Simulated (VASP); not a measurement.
# Electron bands of WN₂, by element

WN₂ (space group P6̄m2, No. 187), with a = 2.916 Å and c = 3.901 Å. Computed with LDA in VASP (16 × 16 × 10 k-points). The size of the dots shows how much of each state lies on each element, as shares of the weight projected on atoms.

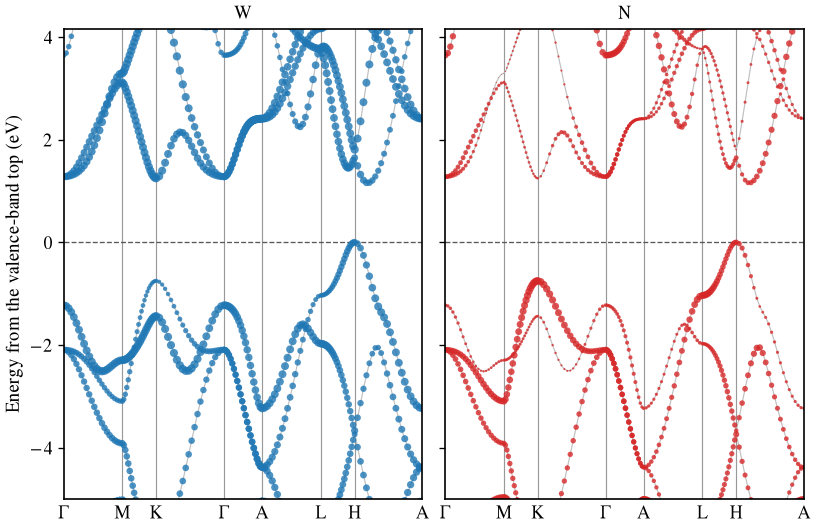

At the valence-band top, at H, 60 % of the weight lies on W and 40 % on N. At the conduction-band bottom, between H and A (about 17 % of the way from H), 66 % of the weight lies on W and 34 % on N. Along this path the valence-band top lies at H and the conduction-band bottom between H and A (about 17 % of the way from H). The gap between them is 1.16 eV and indirect; the smallest vertical gap is 1.43 eV, between H and A (about 9 % of the way from H). Gaps from LDA tend to fall short of measured ones, often by a third or more. Spin–orbit coupling is left out; with W in the crystal it would split and shift some of these bands, gaps included. The structure is taken as given: this run doesn't tell whether it is the form that the compound takes at room conditions.

The run (VASP, SCF and bands, LDA, WN2, 3 atoms, k-mesh 16×16×10, cutoff 520 eV) took 38 s on 4 MPI ranks of Intel Xeon Platinum 8488C (Sapphire Rapids), shared host.
